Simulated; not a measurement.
# Sb₂O₃: crystal structure

Senarmontite (Sb₂O₃) in the cubic space group Fd3̄m; a = 11.052 Å. This is the relaxed structure, by PBEsol.

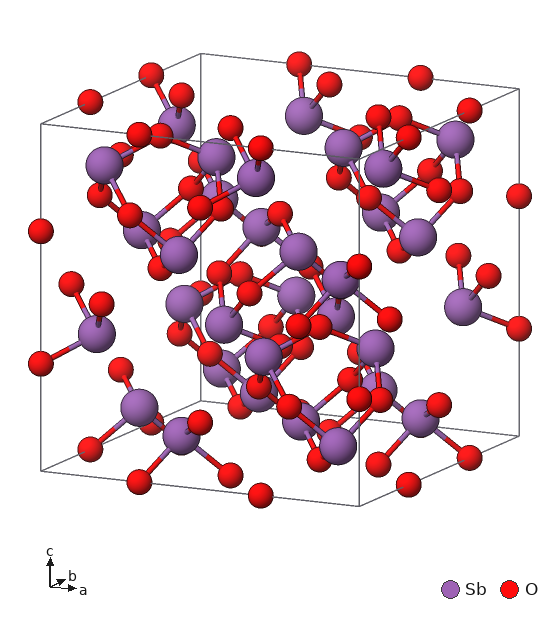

The frame is the conventional cell.

Around each Sb lie three O, 2.00 Å away. Each O is bound to two Sb. The bonds drawn end within small groups of atoms, which aren't bound to one another.

The conventional cell holds 16 formula units in 1349.8 Å³, which makes a density of 5.74 g/cm³.

The run (cell relaxation, PBEsol, Sb2O3, 20 atoms, k-mesh 4×4×4, cutoff 420 eV) took 28 s on 4 threads of Intel Xeon at 2.50GHz (Skylake/Cascade Lake), shared host.
